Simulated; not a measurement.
## Single-point calculation, with input and output: BaPb

BaPb (Cm, 4 atoms in the cell), computed with DFT PBE, scalar-relativistic, plane waves, PAW, no spin polarisation.

The structure derives from a Materials Project entry. Figures and captions count atoms from 1; the log counts them from 0 in places.

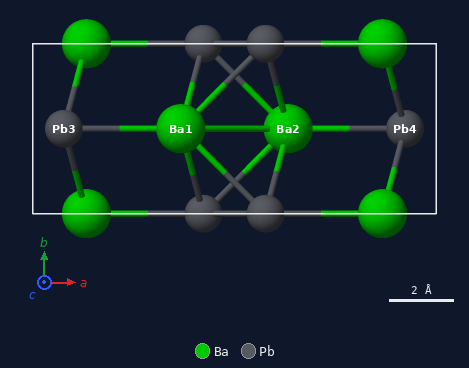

*The input geometry (ball-and-stick view of the cell 2 times as large as that of the calculation, set on its symmetry axes, along the c axis; atoms are numbered from 1 in the order of the input).*

Near neighbours in the crystal (not all of them lie inside the picture): Ba has 2 Ba at 4.19 Å and 7 Pb at 3.68 to 3.80 Å; Pb has 7 Ba at 3.68 to 3.80 Å and 2 Pb at 3.10 to 3.18 Å.

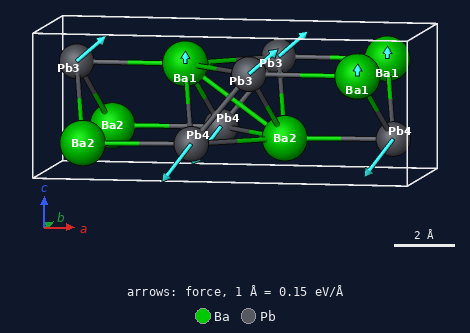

*Forces on the atoms as teal arrows (ball-and-stick view of the cell 2 times as large as that of the calculation, set on its symmetry axes, seen slightly off an axis; atoms are numbered from 1 in the order of the input); the smallest are left out.*

The largest act on Pb4 (0.25 eV/Å); Pb3 (0.20 eV/Å). The geometry is not a stationary point of this energy.

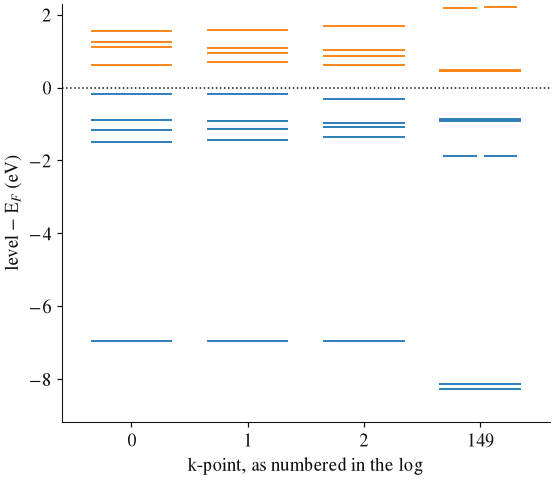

*Kohn–Sham levels near the Fermi level (dotted) at the few k-points that the log prints; levels within 0.02 eV of each other stand side by side.*

The system is metallic on the full mesh.

The input and output of the run follow.

Input file:
```yaml
crystal:
  lattice:
    - [0.0, 0.0, 4.89468292]
    - [-5.3879671902, 0.0, 0.0]
    - [2.6939835951, -6.3941090048, 0.0]
  atoms:
    - { symbol: Ba, position: [0.75, 0.86697272, 0.73394544] }
    - { symbol: Ba, position: [0.25, 0.13302728, 0.26605456] }
    - { symbol: Pb, position: [0.75, 0.57702926, 0.15405852] }
    - { symbol: Pb, position: [0.2602151663, 0.42297074, 0.84594148] }
basis:
  ecutwfc: 420
  fft_grid_basis: typed
kpoints:
  mp_grid: { grid: [8, 8, 8] }
hamiltonian:
  xc: pbe
  pseudopotentials: { kind: paw }
scf:
  occupations: { method: gaussian, width: 0.05 }
output:
  forces: true
  stress: true
  eigenvalues: true
  bader: true
  write_density: true
  volumetric_format: npy
```

Run as:
```bash
dft run input.yaml --threads 1 --pin off --max-ram 2560MiB --backend cpu --events-out ev --progress --plain --runs-dir out
```

Output:
```
Engine: dft, aarch64-unknown-linux-gnu
Pseudopotentials: kind: paw
Pseudopotential: Ba, paw, valence charge 10, recommended cutoff 420 eV (normal), Ba.paw
Pseudopotential: Pb, paw, valence charge 14, recommended cutoff 420 eV (normal), Pb.paw
Functional definition: PBE
  parameter kappa = 0.804
  parameter beta = 0.06672455060314922
  exchange = pbe_x(kappa = kappa, mu = beta*pi^2/3)
  correlation = pbe_c(beta = beta)
Crystal: 4 atoms, lattice volume = 168.628 Å³
Basis set: ecut = 420 eV, 3269 PW (Γ), exchange–correlation on 72×80×96 points (8 copies of the dense FFT grid, shifted against one another)
Bands: 29, of which v1, the nominal top of the filled ones, is band 24 counted from 1 (23 counted from 0)
Symmetry: 2 space group operations
Space group: Cm (ITA 8), of the structure as read, at distance tolerance 5.5e-5 Å
k-points: 150 of 512 (time reversal used)
Non-local potential: Ba, projectors of the file, l = 0: 3, l = 1: 2, l = 2: 2, l = 3: 2
Non-local potential: Pb, projectors of the file, l = 0: 2, l = 1: 2, l = 2: 2, l = 3: 2
PAW form: soft (Blöchl's): semilocal exchange-correlation on the pseudo side does not see the compensation charge
PAW one-centre angular grid: Ba, 194 points (default); XC on 64 Gauss nodes
PAW one-centre angular grid: Pb, 590 points (default); XC on 64 Gauss nodes
Initial density: superposition of atomic densities (neutral atoms: chi_scale 0, normalization atom), corrected by the library's trained network
Initial wavefunctions: pseudopotential atomic-orbital guess
Functional: x = pbe(κ = 0.804, μ = 0.2195149727645171), c = pbe(β = 0.06672455060314922)
SCF iter   1: F=—  HF=-35714.317684 eV  |F-HF|=—  |Δ(HF+E_count)|=         —  Δρ=1.54e-3  dr2=1.03e-2  ethr=1.77e-3  ⟨swp⟩=9.7  Hψ=24849  notcnv=0
preconditioner: auto → Kerker (q_TF=auto, 2.213 Å⁻¹)  [metal: Δε(μ)=0.013 eV  Ē_g=13.698 eV  σ=0.050 eV  W_gap=0.15  n_scr=26 (ndim 8)  ℏωp=19.0 eV  f_vac=0.000  D(μ)=0.87/eV (n_scr^D=0)]
SCF iter   2: F=—  HF=-35714.313638 eV  |F-HF|=—  |Δ(HF+E_count)|=   4.05e-3  Δρ=1.04e-3  dr2=5.73e-3  ethr=2.15e-5  ⟨swp⟩=2.4  Hψ=8357  notcnv=0  defer=3
SCF iter   3: F=—  HF=-35714.312456 eV  |F-HF|=—  |Δ(HF+E_count)|=   1.18e-3  Δρ=4.70e-4  dr2=5.06e-4  ethr=1.19e-5  ⟨swp⟩=2.9  Hψ=7791  notcnv=0  defer=3
SCF iter   4: F=—  HF=-35714.312346 eV  |F-HF|=—  |Δ(HF+E_count)|=   1.09e-4  Δρ=2.47e-4  dr2=1.84e-4  ethr=1.05e-6  ⟨swp⟩=2.8  Hψ=7595  notcnv=0  defer=3
SCF iter   5: F=—  HF=-35714.312312 eV  |F-HF|=—  |Δ(HF+E_count)|=   3.39e-5  Δρ=8.70e-5  dr2=2.09e-5  ethr=3.83e-7  ⟨swp⟩=2.0  Hψ=7549  notcnv=0  defer=3
SCF iter   6: F=—  HF=-35714.312332 eV  |F-HF|=—  |Δ(HF+E_count)|=   1.94e-5  Δρ=2.02e-5  dr2=1.42e-6  ethr=4.36e-8  ⟨swp⟩=3.0  Hψ=7683  notcnv=0  defer=11
SCF iter   7: F=—  HF=-35714.312332 eV  |F-HF|=—  |Δ(HF+E_count)|=   1.14e-7  Δρ=5.65e-6  dr2=1.11e-7  ethr=2.96e-9  ⟨swp⟩=2.0  Hψ=7549  notcnv=0  defer=12
SCF iter   8: F=-35714.312332 eV  HF=-35714.312332 eV  |F-HF|=3.25e-9  |Δ(HF+E_count)|=   4.48e-8  Δρ=1.44e-6  dr2=7.79e-9  ethr=2.08e-10  ⟨swp⟩=9.3  Hψ=21121  notcnv=0
SCF 1 converged in 8 iterations: F = -35714.312332 eV  dr2 = 7.79e-9
  greatest PAW one-centre occupation: 0.976 electrons in one spin orbital (limit 2), on the Pb atom at site 3 (counted from 0), in its partial waves of l = 2
SCF converged after 8 iterations
Free energy (F): -35714.312332 eV
Harris-Foulkes:  -35714.312332 eV  (|F-HF|=3.25e-9)
Internal energy: -35714.311186 eV  (E = F + TS)
E sigma→0 (E₀):  -35714.311759 eV
Entropy (-TS):   -0.001146 eV (-0.286 meV/atom)
Fermi energy:    8.339890 eV
--- Per-component energies (eV) ---
  E_band       = -253.526850
  E_kinetic    = 918.404233
  E_local      = -3409.900972  (includes V_loc(G=0)·N_el)
  E_nonlocal   = 812.648852
  E_hartree    = 1355.845369
  E_xc         = -775.997775
  E_vxc        = -534.618450  (∫ρ·V_xc dr)
  E_paw        = -31268.962175  (= ΣΔE_a)
  E_vpaw       = -751.749083  (= ΣTr[D̂ρ^β])
  E_aug_tail   = 0.000095  (compensation charges beyond the density's cutoff)
  E_ewald      = -3346.348814
  E_smearing   = -0.001146  (= −TS)
  E_closure    = 0.000000  (closes the sum)
  Σ components = -35714.312332   (vs F -35714.312332, Δ=0.00e0)
--- Forces (eV/Å), atoms counted from 1 ---
  atom   1  Ba     0.00000000    -0.00176672     0.06704562
  atom   2  Ba     0.00000000     0.00244394    -0.00017103
  atom   3  Pb     0.00000000    -0.15390270     0.13418333
  atom   4  Pb     0.00000000     0.15322567    -0.20105713
  max |Σ_I F_I| component: 7.82e-7 eV/Å
--- Stress (GPa, compression-positive) ---
        0.128789       0.000000       0.000000
        0.000000       0.443255      -0.214206
        0.000000      -0.214206       0.140371
  P = ⅓ Tr σ = 0.2375 GPa (2.375 kbar)
--- Band table (eV; the first three rows and the last of 150) ---
  k-point 0: bands = ["-20.2050", "-20.1603", "-8.4921", "-8.3658", "-8.2651", "-8.2640", "-8.1972", "-8.1425", "-8.1349", "-8.1167", "-8.0622", "-8.0360", "-5.6360", "-5.4227", "-5.3967", "-5.3934", "-5.2639", "-5.2397", "-1.2159", "1.3950", "6.8551", "7.1612", "7.4574", "8.1570", "8.9669", "9.4450", "9.5884", "9.8959", "10.8726"]
  k-point 1: bands = ["-20.2035", "-20.1618", "-8.4919", "-8.3674", "-8.2649", "-8.2641", "-8.1973", "-8.1412", "-8.1343", "-8.1164", "-8.0623", "-8.0364", "-5.6313", "-5.4267", "-5.4164", "-5.3648", "-5.2775", "-5.2458", "-1.1862", "1.3887", "6.8890", "7.1913", "7.4339", "8.1669", "9.0263", "9.2980", "9.4244", "9.9144", "10.8533"]
  k-point 2: bands = ["-20.1994", "-20.1658", "-8.4914", "-8.3711", "-8.2645", "-8.2642", "-8.1977", "-8.1385", "-8.1331", "-8.1156", "-8.0623", "-8.0372", "-5.6181", "-5.4547", "-5.3991", "-5.3404", "-5.3118", "-5.2627", "-1.1142", "1.3748", "6.9962", "7.2678", "7.3775", "8.0351", "8.9544", "9.2006", "9.3569", "10.0169", "10.6824"]
  k-point 149: bands = ["-20.1775", "-20.1767", "-8.4112", "-8.3775", "-8.2569", "-8.2461", "-8.2302", "-8.2170", "-8.1128", "-8.1004", "-8.0669", "-8.0460", "-5.5704", "-5.5672", "-5.4509", "-5.4457", "-5.3054", "-5.3019", "0.0602", "0.2082", "6.4609", "6.4618", "7.4144", "7.4687", "8.7806", "8.8151", "10.5305", "10.5435", "11.2614"]
--- Bader charges: 4 sites ---
  site symbol  charge [e]  shift [e]
     0     Ba      1.0929     0.0000
     1     Ba      1.0932     0.0000
     2     Pb     -1.0931     0.0000
     3     Pb     -1.0930     0.0000
  estimated error of the sums over rays = 4.7e-4 e
```

Key numbers:

```csv
quantity,value
outcome,converged
space group (tolerance 0.01 Å),Cm (8)
electrons treated,48
free energy,−35714.3123 eV
Fermi energy,8.340 eV
gap on the k-point mesh,none (metallic)
pressure,0.24 GPa
largest force (length of the vector),0.253 eV/Å
hardware,"1 thread of Arm Neoverse N1, 98 GiB of memory available, shared host"
wall time,2.6 min
peak memory,0.75 GiB
```

Notes:

Spin–orbit coupling is left out, which matters for Pb.
